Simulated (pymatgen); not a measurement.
# Which form of TiFeO₃?

TiFeO₃ is shown here in two structures: orthorhombic Cmcm with a = 2.921 Å, b = 9.589 Å and c = 7.257 Å, and orthorhombic Pnma with a = 5.291 Å, b = 7.540 Å and c = 5.233 Å; both cells were computed by DFT. Both X-ray powder patterns were calculated from the crystal structure from 0° to 25° for X-rays of 0.7749 Å (kinematic theory, neutral, spherical atoms, B factors of 0.3 to 0.5 Å²). Lines under 2 % of the strongest are left out.

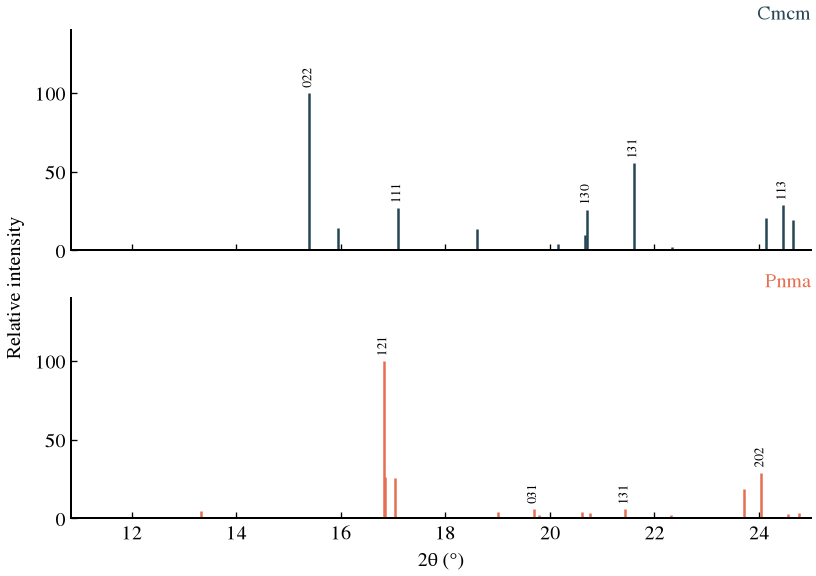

A line at 15.39° (100 %) points to Cmcm: Pnma has none within 0.6° of it. The Cmcm form takes 10.2 Å³ an atom, the Pnma form 10.4 Å³. The simulation doesn't tell which of the two is stable.

Measured cost of the runs behind these results (pymatgen, X-ray powder pattern, TiFeO3): 2 runs, 1.3 s each, on 1 thread of Arm Neoverse V2, shared host.
